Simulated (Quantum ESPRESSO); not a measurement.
# A hop: V_Li in BaLiF₃

A Li vacancy in BaLiF₃ (Pm3̄m), in a supercell of 40 atoms with charge −1. A path for a Li atom between two relaxed sites was found by the nudged elastic band method with three images, the highest of which climbs to the saddle (PBEsol, Quantum ESPRESSO). Points are images; the line only guides the eye.

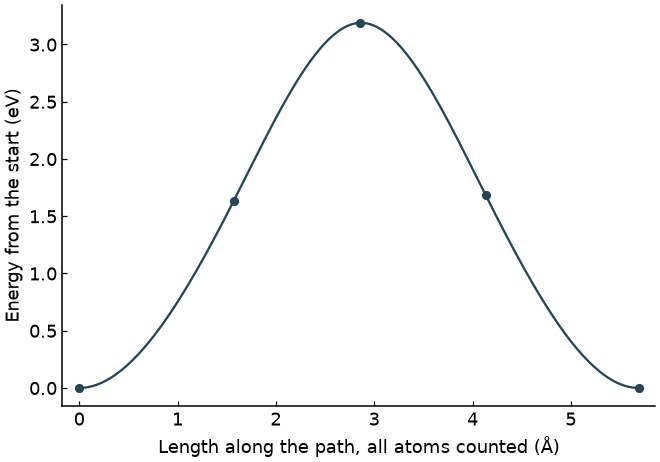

The barrier is 3.19 eV, the same both ways to within 0.01 eV. With an assumed attempt frequency of 10¹³ per second, that means practically no hops at 800 K. Charged cells stand in a uniform background. The host's structure is taken as given; whether BaLiF₃ has it at room conditions isn't tested.

Values given without a source come from calculations.

Measured cost: 14 min on 8 MPI ranks of Arm Neoverse V2, shared host (Quantum ESPRESSO's neb.x, nudged elastic band, PBEsol, Ba8Li7F24, 39 atoms, charge -1, cutoff 544.2 eV).

[This study's Quantum ESPRESSO runs used version 7.5.]
